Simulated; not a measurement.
## V_Br (site 2) in SrBr2 (Pnma), charge 0

Aim: the structure, spin and electronic states of V_Br (site 2) in SrBr2 (Pnma) with charge 0. The model is a cell of 72 host atoms with 1 Br taken out.

Main program and level: unnamed code; plane-wave PAW DFT, PBEsol; relaxation and single points of a defect supercell.

### Step 1. The starting structure

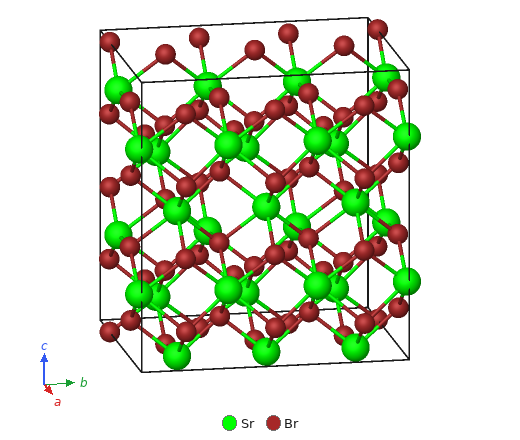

The cell as given, slightly off an axis (strontium green, bromine red). Some periodic images of atoms are drawn too.

The cell holds 71 atoms: 24 Sr and 47 Br. Cell: a = 11.228 Å, b = 14.057 Å, c = 15.403 Å, α = 90.0°, β = 90.0°, γ = 90.0°. It derives from SrBr2 (space group Pnma). Nearest the centre at fractional (0.390, 0.583, 0.309): Sr28 at 3.12 Å, Sr50 at 3.12 Å, Sr27 at 3.12 Å, Sr26 at 3.13 Å, Br54 at 3.79 Å, Br30 at 3.79 Å, Br35 at 3.84 Å, Br53 at 3.85 Å.

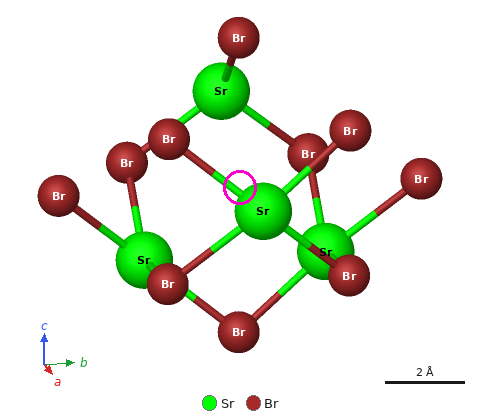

The atoms within 5 Å of the centre. A ring marks the centre wherever it is empty.

As a file:

```xyz
71
Lattice="11.2284 0.0000 0.0000 0.0000 14.0567 0.0000 0.0000 0.0000 15.4034" Properties=species:S:1:pos:R:3 pbc="T T T"
Sr    9.3400    1.1714    1.0496
Sr    1.8883    3.5142    6.6521
Sr    3.7258    1.1714    2.8012
Sr    7.5025    3.5142    4.9005
Br    4.3842    3.5142    4.7567
Br    6.8442    1.1714    2.9450
Br    1.4026    1.1714    4.7745
Br    1.2300    1.1714    0.9059
Br    7.0168    1.1714    6.7780
Br    9.8258    3.5142    2.9272
Br    9.9984    3.5142    6.7958
Br    4.2116    3.5142    0.9236
Sr    9.3400    1.1714    8.7513
Sr    1.8883    3.5142   14.3538
Sr    3.7258    1.1714   10.5029
Sr    7.5025    3.5142   12.6022
Br    4.3842    3.5142   12.4584
Br    6.8442    1.1714   10.6466
Br    1.4026    1.1714   12.4762
Br    1.2300    1.1714    8.6076
Br    7.0168    1.1714   14.4797
Br    9.8258    3.5142   10.6289
Br    9.9984    3.5142   14.4975
Br    4.2116    3.5142    8.6253
Sr    9.3400    5.8570    1.0496
Sr    1.8883    8.1997    6.6521
Sr    3.7258    5.8570    2.8012
Sr    7.5025    8.1997    4.9005
Br    6.8442    5.8570    2.9450
Br    1.4026    5.8570    4.7745
Br    1.2300    5.8570    0.9059
Br    7.0168    5.8570    6.7780
Br    9.8258    8.1997    2.9272
Br    9.9984    8.1997    6.7958
Br    4.2116    8.1997    0.9236
Sr    9.3400    5.8570    8.7513
Sr    1.8883    8.1997   14.3538
Sr    3.7258    5.8570   10.5029
Sr    7.5025    8.1997   12.6022
Br    4.3842    8.1997   12.4584
Br    6.8442    5.8570   10.6466
Br    1.4026    5.8570   12.4762
Br    1.2300    5.8570    8.6076
Br    7.0168    5.8570   14.4797
Br    9.8258    8.1997   10.6289
Br    9.9984    8.1997   14.4975
Br    4.2116    8.1997    8.6253
Sr    9.3400   10.5425    1.0496
Sr    1.8883   12.8853    6.6521
Sr    3.7258   10.5425    2.8012
Sr    7.5025   12.8853    4.9005
Br    4.3842   12.8853    4.7567
Br    6.8442   10.5425    2.9450
Br    1.4026   10.5425    4.7745
Br    1.2300   10.5425    0.9059
Br    7.0168   10.5425    6.7780
Br    9.8258   12.8853    2.9272
Br    9.9984   12.8853    6.7958
Br    4.2116   12.8853    0.9236
Sr    9.3400   10.5425    8.7513
Sr    1.8883   12.8853   14.3538
Sr    3.7258   10.5425   10.5029
Sr    7.5025   12.8853   12.6022
Br    4.3842   12.8853   12.4584
Br    6.8442   10.5425   10.6466
Br    1.4026   10.5425   12.4762
Br    1.2300   10.5425    8.6076
Br    7.0168   10.5425   14.4797
Br    9.8258   12.8853   10.6289
Br    9.9984   12.8853   14.4975
Br    4.2116   12.8853    8.6253
```

The host's dielectric constants go in as inputs: (3.26, 3.26, 3.29) for the electrons alone, (6.43, 6.55, 6.35) with the ions, from a response run on this crystal (DFPT, PBEsol) at that run's own cell.

The cell's shortest repeat is 11.2 Å.

The total moment is held at 1 μB.

### Step 2. Relaxation, PBEsol

Each atom starts 0.05 Å or so off its site in a random direction: a symmetric start keeps its symmetry, and would miss off-centre moves and Jahn–Teller distortions. Forces are taken at one point at (¼, ¼, ¼). The electron count is odd, so at least one spin is unpaired; this run locks the moment at 1 μB.

Input file q0_M1.relax/input.yaml:

```yaml
crystal:
  lattice:
    - [11.2283681, 0.0, 0.0]
    - [0.0, 4.68556281, 0.0]
    - [0.0, 0.0, 7.70168959]
  atoms:
    - { symbol: Sr, position: [0.83182333, 0.25, 0.13628497] }
    - { symbol: Sr, position: [0.16817667, 0.75, 0.86371503] }
    - { symbol: Sr, position: [0.33182333, 0.25, 0.36371503] }
    - { symbol: Sr, position: [0.66817667, 0.75, 0.63628497] }
    - { symbol: Br, position: [0.39045606, 0.75, 0.61762279] }
    - { symbol: Br, position: [0.60954394, 0.25, 0.38237721] }
    - { symbol: Br, position: [0.12491414, 0.25, 0.6199282] }
    - { symbol: Br, position: [0.10954394, 0.25, 0.11762279] }
    - { symbol: Br, position: [0.62491414, 0.25, 0.8800718] }
    - { symbol: Br, position: [0.87508586, 0.75, 0.3800718] }
    - { symbol: Br, position: [0.89045606, 0.75, 0.88237721] }
    - { symbol: Br, position: [0.37508586, 0.75, 0.1199282] }
  supercell: [1, 3, 2]
  defects: [{ vacancy: 28 }]
basis:
  ecutwfc: 420
  xc_grid: 2
hamiltonian:
  xc: pbesol
  pseudopotentials: { kind: paw, paw: { folder: soft_1 }, xc_functional: pbe }
kpoints:
  mp_grid: { grid: [1, 1, 1], shift: [0.25, 0.25, 0.25] }
magnetization:
  spin_polarized: true
  initial_magnetization: 1
  spin_locking: { lock_magnetization: hard }
scf:
  occupations: { method: fixed }
  max_iter: 80
output:
  forces: true
  charged_corrections: { epsilon: [3.26, 3.26, 3.29], static_epsilon: [6.43, 6.55, 6.35] }
relax:
  f_tol: 0.02
  max_steps: 80
  random_displacement: { amplitude: 0.05, seed: 1323 }
checkpoint:
  write: "../q0_M1.relax.run"
  compress: false
  write_wavefunctions: true
  write_every: 100000
```

Launch:

```console
> dft run input.yaml --threads 4 --pin off --max-ram 15073MiB --backend cpu --events-out ev --progress --plain --runs-dir out
```

Numbers of over 12 decimals in the logs are rounded to 6 here.

Output:

```text
[... repeated set-up lines and file paths are left out, and long positions are rounded to six places ...]
Engine: dft, aarch64-unknown-linux-gnu
Pseudopotentials: kind: paw
Pseudopotential: Sr, paw, valence charge 10, recommended cutoff 420 eV (normal), soft_1/Sr.paw
Pseudopotential: Br, paw, valence charge 7, recommended cutoff 420 eV (normal), soft_1/Br.paw
Functional definition: PBEsol
  exchange = pbesol_x
  correlation = pbesol_c
Crystal: 71 atoms, lattice volume = 2431.172 Å³
Basis set: ecut = 420 eV, 47533 PW (Γ), exchange–correlation on 160×192×216 points (8 copies of the dense FFT grid, shifted against one another)
Bands: 356, of which v1, the nominal top of the filled ones, is band 285 counted from 1 (284 counted from 0)
Symmetry: 1 space group operations
k-points: 1
Non-local potential: Sr, projectors of the file, l = 0: 3, l = 1: 2, l = 2: 2
Non-local potential: Br, projectors of the file, l = 0: 2, l = 1: 2, l = 2: 2
PAW form: soft (Blöchl's): semilocal exchange-correlation on the pseudo side does not see the compensation charge
PAW frozen core: Sr, regenerated for the run's functional, and the local potential with it (the file was generated under x = pbe(κ = 0.804, μ = 0.219515), c = pbe(β = 0.066725))
PAW frozen core: Br, regenerated for the run's functional, and the local potential with it (the file was generated under x = pbe(κ = 0.804, μ = 0.219515), c = pbe(β = 0.066725))
PAW one-centre angular grid: Sr, 110 points (default); XC on 64 Gauss nodes
PAW one-centre angular grid: Br, 110 points (default); XC on 64 Gauss nodes
Initial density: superposition of atomic densities (chi_scale 0.1, normalization cell, long waves kept (reshape's long-wave potential 0.19 eV rms))
Starting moments: Σ|m| = 1 μB on 71 of 71 sites
Initial wavefunctions: pseudopotential atomic-orbital guess
Functional: x = pbesol(κ = 0.804, μ = 0.123457), c = pbesol(β = 0.046)
SCF iter   1: F=—  HF=-212611.221116 eV  |F-HF|=—  |Δ(HF+E_count)|=         —  Δρ=1.89e-2 (↑1.89e-2 ↓1.89e-2)  dr2=9.09e1  dr2_m=2.71e-2  M=1.000 μB ∫|m|=1.024 μB  β_m=0.30  ethr=3.10e-3  ⟨swp⟩=9.0  Hψ=2836  notcnv=0  defer=142
preconditioner: auto → Resta (q_TF=auto, 2.142 Å⁻¹)  ε∞=5.0  [insulator: Δε(μ)=1.080 eV  Ē_g=6.354 eV  n_scr=396 (ndim 8)  ℏωp=12.7 eV  f_vac=0.013  ε∞_Penn≈5.0]
spin=Collinear: Resta preconditioning applied to the charge; magnetization (m = ρ↑ − ρ↓) channel mixes plain (no charge-response kernel on spin).
SCF iter   2: F=—  HF=-212592.999146 eV  |F-HF|=—  |Δ(HF+E_count)|=    1.82e1  Δρ=1.20e-2 (↑1.20e-2 ↓1.20e-2)  dr2=3.92e1  dr2_m=1.52e-2  M=1.000 μB ∫|m|=1.035 μB  β_m=0.56  ethr=3.10e-3  ⟨swp⟩=4.5  Hψ=1083  notcnv=0  defer=138
SCF iter   3: F=—  HF=-212578.530420 eV  |F-HF|=—  |Δ(HF+E_count)|=    1.45e1  Δρ=3.03e-3 (↑3.03e-3 ↓3.03e-3)  dr2=2.22e0  dr2_m=5.70e-4  M=1.000 μB ∫|m|=1.022 μB  β_m=0.78  ethr=3.10e-3  ⟨swp⟩=8.0  Hψ=1997  notcnv=0  defer=133
SCF iter   4: F=—  HF=-212578.361468 eV  |F-HF|=—  |Δ(HF+E_count)|=   1.69e-1  Δρ=1.34e-3 (↑1.31e-3 ↓1.34e-3)  dr2=3.11e-1  dr2_m=7.63e-5  M=1.000 μB ∫|m|=1.022 μB  β_m=0.84  ethr=3.90e-4  ⟨swp⟩=6.0  Hψ=2320  notcnv=0  defer=138
SCF iter   5: F=—  HF=-212578.360589 eV  |F-HF|=—  |Δ(HF+E_count)|=   8.79e-4  Δρ=3.50e-4 (↑3.50e-4 ↓3.49e-4)  dr2=2.40e-2  dr2_m=1.19e-5  M=1.000 μB ∫|m|=1.028 μB  β_m=0.92  ethr=5.46e-5  ⟨swp⟩=6.0  Hψ=1311  notcnv=0  defer=139
SCF iter   6: F=—  HF=-212578.390053 eV  |F-HF|=—  |Δ(HF+E_count)|=   2.95e-2  Δρ=7.30e-5 (↑7.30e-5 ↓7.12e-5)  dr2=1.03e-3  dr2_m=3.45e-6  M=1.000 μB ∫|m|=1.021 μB  β_m=0.96  ethr=4.21e-6  ⟨swp⟩=6.5  Hψ=997  notcnv=0  defer=139
SCF iter   7: F=—  HF=-212578.393221 eV  |F-HF|=—  |Δ(HF+E_count)|=   3.17e-3  Δρ=3.14e-5 (↑3.00e-5 ↓3.14e-5)  dr2=1.89e-4  dr2_m=2.23e-7  M=1.000 μB ∫|m|=1.019 μB  β_m=0.98  ethr=1.82e-7  ⟨swp⟩=5.5  Hψ=1684  notcnv=0  defer=139
SCF iter   8: F=—  HF=-212578.393465 eV  |F-HF|=—  |Δ(HF+E_count)|=   2.43e-4  Δρ=8.59e-6 (↑8.59e-6 ↓7.81e-6)  dr2=1.50e-5  dr2_m=1.43e-8  M=1.000 μB ∫|m|=1.019 μB  β_m=0.99  ethr=3.33e-8  ⟨swp⟩=2.0  Hψ=917  notcnv=0  defer=139
SCF iter   9: F=-212578.393484 eV  HF=-212578.393484 eV  |F-HF|=2.67e-7  |Δ(HF+E_count)|=   1.92e-5  Δρ=2.63e-6 (↑2.63e-6 ↓2.51e-6)  dr2=9.06e-7  dr2_m=1.54e-9  M=1.000 μB ∫|m|=1.019 μB  ethr=1.76e-9  ⟨swp⟩=5.0  Hψ=2133  notcnv=0
SCF 1 converged in 9 iterations: F = -212578.393484 eV  dr2 = 9.06e-7
  greatest PAW one-centre occupation: 0.986 electrons in one spin orbital (limit 2), on the Sr atom at site 49 (counted from 0), in its partial waves of l = 0
relax step   1: F+E_penalty+E_count = -212578.39348413 eV  Δ(F+E_penalty+E_count) = +0.000e0 eV  max|allowed force component| = 3.345e-1 eV/Å  Δτ_max = 0.0000 Å  (9 SCF iters, dr2 threshold 1.00e-5 eV, accepted)
[... the SCF cycles and remarks between the steps are left out from here to the last step ...]
relax step   2: F+E_penalty+E_count = -212578.67709973 eV  Δ(F+E_penalty+E_count) = -2.836e-1 eV  max|allowed force component| = 8.923e-2 eV/Å  Δτ_max = 0.1061 Å  (6 SCF iters, dr2 threshold 6.99e-6 eV, accepted)
relax step   3: F+E_penalty+E_count = -212578.70367094 eV  Δ(F+E_penalty+E_count) = -2.657e-2 eV  max|allowed force component| = 9.280e-3 eV/Å  Δτ_max = 0.0343 Å  (6 SCF iters, dr2 threshold 4.98e-7 eV, accepted)
iter 1 solved again at ethr=6.42e-11 eV; its pass at ethr=3.10e-3 eV (dr2=3.65e-7 eV) is discarded
SCF iter   1: F=—  HF=-212578.703671 eV  |F-HF|=—  |Δ(HF+E_count)|=         —  Δρ=1.52e-6 (↑1.46e-6 ↓1.52e-6)  dr2=3.65e-7  dr2_m=2.06e-10  M=1.000 μB ∫|m|=1.019 μB  β_m=0.30  ethr=6.42e-11  ⟨swp⟩=1.0  Hψ=1736  notcnv=0  defer=139
SCF iter   2: F=—  HF=-212578.703671 eV  |F-HF|=—  |Δ(HF+E_count)|=   8.99e-8  Δρ=1.11e-6 (↑1.07e-6 ↓1.11e-6)  dr2=2.20e-7  dr2_m=1.10e-10  M=1.000 μB ∫|m|=1.019 μB  β_m=0.65  ethr=6.42e-11  ⟨swp⟩=1.0  Hψ=583  notcnv=0  defer=139
SCF iter   3: F=-212578.703671 eV  HF=-212578.703671 eV  |F-HF|=2.70e-8  |Δ(HF+E_count)|=   2.63e-7  Δρ=3.33e-7 (↑3.33e-7 ↓3.30e-7)  dr2=2.17e-8  dr2_m=6.73e-12  M=1.000 μB ∫|m|=1.019 μB  ethr=1.76e-11  ⟨swp⟩=2.5  Hψ=2346  notcnv=0
SCF 4 converged in 3 iterations: F = -212578.703671 eV  dr2 = 2.17e-8
relax step   4: F+E_penalty+E_count = -212578.70367108 eV  Δ(F+E_penalty+E_count) = -1.360e-7 eV  max|allowed force component| = 9.270e-3 eV/Å  Δτ_max = 0.0000 Å  (3 SCF iters, accepted)
NSCF: frozen V_eff on 1 k-points
the band table was solved once a step of the walk had ended and its energy, with any forces and stress, was formed, with the checks that follow a solve (3826 applications of the Hamiltonian). They found nothing against the state; [...]
SCF converged after 3 iterations
Magnetization: 1.0000 μB (285.0000 up, 284.0000 down)
Absolute magnetization: 1.0179 μB (∫|ρ↑−ρ↓|, with the PAW one-centre terms)
Spin contamination: 0.0010 ħ² per cell (⟨S²⟩ above its minimum at these occupations)
Per-site moments (μB) at R_I (Å): [(8.761793993493621e-5, 1.255775), (0.000549777, 1.254272), (0.00027574, 1.255694), [... 68 left out ...]
Free energy (F): -212578.703671 eV
Harris-Foulkes:  -212578.703671 eV  (|F-HF|=2.70e-8)
Internal energy: -212578.703671 eV  (E = F + TS)
E sigma→0 (E₀):  -212578.703671 eV
Fermi energy:    6.192444 (↑ 6.192444, ↓ 2.633664) eV
--- Per-component energies (eV) ---
  E_band       = -3771.993982
  E_kinetic    = 11802.700441
  E_local      = -28826.032917  (includes V_loc(G=0)·N_el)
  E_nonlocal   = 8062.439951
  E_hartree    = 7683.423122
  E_xc         = -13358.032986
  E_vxc        = -8888.051838  (∫ρ·V_xc dr)
  E_paw        = -170003.254244  (= ΣΔE_a)
  E_vpaw       = -1289.895071  (= ΣTr[D̂ρ^β])
  E_aug_tail   = -0.000397  (compensation charges beyond the density's cutoff)
  E_ewald      = -27947.507724
  E_core_change = 7.561083  (= ΣΔE_core)
  E_smearing   = -0.000000  (= −TS)
  E_closure    = 0.000000  (closes the sum)
  Σ components = -212578.703671   (vs F -212578.703671, Δ=0.00e0)
--- Forces (eV/Å), atoms counted from 1 ---
  atom   1  Sr    -0.00313609    -0.00216471     0.00326473
  atom   2  Sr     0.00029280     0.00285516    -0.00076940
  [... 23 atoms left out ...]
  atom  26  Sr     0.00433864     0.00266482    -0.00255145
  atom  27  Sr     0.00061379     0.00859669     0.00822131
  atom  28  Sr    -0.00747940     0.00325042    -0.00132925
  atom  29  Br     0.00599863    -0.00798549    -0.00555298
  atom  30  Br    -0.00620328    -0.00376905     0.00217028
  [... 4 atoms left out ...]
  atom  35  Br     0.00345770    -0.00193628    -0.00664255
  [... 11 atoms left out ...]
  atom  47  Br    -0.00158854    -0.00206635     0.00386377
  [... 2 atoms left out ...]
  atom  50  Sr     0.00255948    -0.00839222     0.00311977
  [... 2 atoms left out ...]
  atom  53  Br     0.00276033     0.00629559    -0.00650707
  atom  54  Br    -0.00607720    -0.00012045     0.00459353
  [... 17 atoms left out ...]
  max |Σ_I F_I| component: 1.77e-4 eV/Å
--- Band table (eV) ---
  k-point 0 ↑: bands = ["-30.4652", "-30.4468", "-30.4394", "-30.4364", [... 348 left out ...] "9.3864", "9.3916", "9.4090", "9.4210"]
  k-point 0 ↓: bands = ["-30.4474", "-30.4391", "-30.4361", "-30.4358", [... 348 left out ...] "9.3954", "9.4023", "9.4166", "9.4311"]
--- Relaxed structure (4 steps of the walk, 4 accepted, 0 SCFs on fresh bases) ---
  F+E_penalty+E_count = -212578.70367108 eV   max|allowed force component| = 9.270e-3 eV/Å
  atoms:
    - { symbol: Sr, position: [0.832568, 0.083205, 0.068584] }
    - { symbol: Sr, position: [0.168664, 0.249801, 0.432088] }
    [... 23 atoms left out ...]
    - { symbol: Sr, position: [0.169454, 0.583155, 0.431869] }
    - { symbol: Sr, position: [0.333063, 0.418667, 0.182926] }
    - { symbol: Sr, position: [0.662325, 0.583094, 0.318774] }
    - { symbol: Br, position: [0.608238, 0.417374, 0.192321] }
    - { symbol: Br, position: [0.129019, 0.418348, 0.310646] }
    [... 4 atoms left out ...]
    - { symbol: Br, position: [0.377000, 0.583448, 0.060401] }
    [... 11 atoms left out ...]
    - { symbol: Br, position: [0.377367, 0.583118, 0.557301] }
    [... 2 atoms left out ...]
    - { symbol: Sr, position: [0.332976, 0.747998, 0.183105] }
    [... 2 atoms left out ...]
    - { symbol: Br, position: [0.608242, 0.748976, 0.192311] }
    - { symbol: Br, position: [0.128936, 0.748153, 0.310648] }
    [... 17 atoms left out ...]
```

Wall time 5.2 min (4 threads of Arm Neoverse V2, shared host); peak memory 7.9 GiB.

The steps of the relaxation:

```csv
step,energy less that of the first step (eV),largest force component (eV/Å)
1,0.0000,0.3345
2,-0.2836,0.0892
3,-0.3102,0.0093
4,-0.3102,0.0093
```

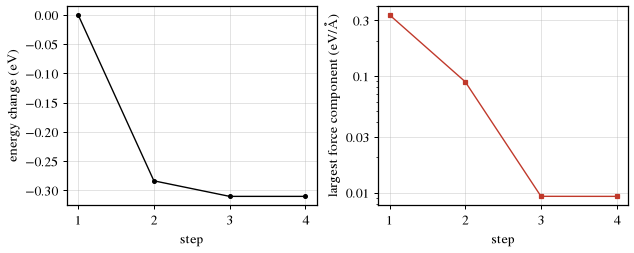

Energy and largest force along the relaxation.

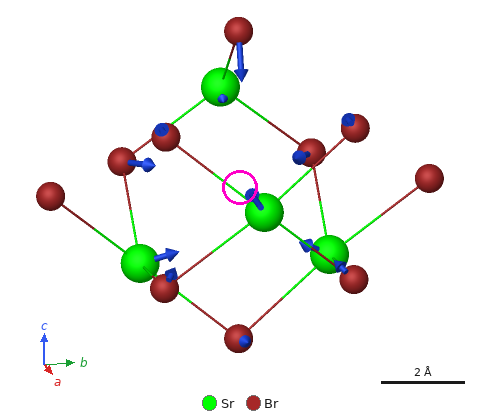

Displacements in the relaxation from the typed sites near the centre, exaggerated, the mean shift taken out; the longest in the cell stands for 0.07 Å. A ring marks the centre wherever it is empty.

The atoms that moved most (Å, from the sites as typed, ahead of the random displacement, the mean shift of all atoms taken out):

```csv
atom,dx,dy,dz,length
Sr28,-0.068,-0.002,0.005,0.068
Br47,0.024,-0.001,-0.046,0.052
Br30,0.044,0.025,0.005,0.051
Br54,0.043,-0.024,0.005,0.050
Br33,-0.037,0.001,0.018,0.041
Sr27,0.012,0.030,0.011,0.034
Sr50,0.011,-0.026,0.014,0.032
Br56,-0.027,-0.004,0.005,0.028
```

The largest force component ends at 0.0093 eV/Å, within the tolerance of 0.02 eV/Å. The energy fell by 0.31 eV, counted from the randomly displaced start.

Neighbours of the ideal centre at the end:

```csv
atom,distance (Å)
Sr28,3.056
Sr50,3.086
Sr27,3.088
Sr26,3.123
Br54,3.740
Br30,3.741
Br53,3.824
Br29,3.826
Br35,3.829
Br47,3.830
```

[end of part 1 of 2]

[Logs are printed without paths, hosts, clocks, repeated set-up lines and the standing remarks that a program may print on its own settings, such as how far it seeks lower states.]

[Hosts, paths, dates, database ids (printed as entryN), source tags and the programs' standing remarks are cut or masked in the printed files.]

[A defect's name tells the site on which it was built; relaxed atoms can leave that site.]

[For some hosts the program warned that the k-mesh of the response run may be too coarse for force constants and the static dielectric constant; such warnings are not shown here.]
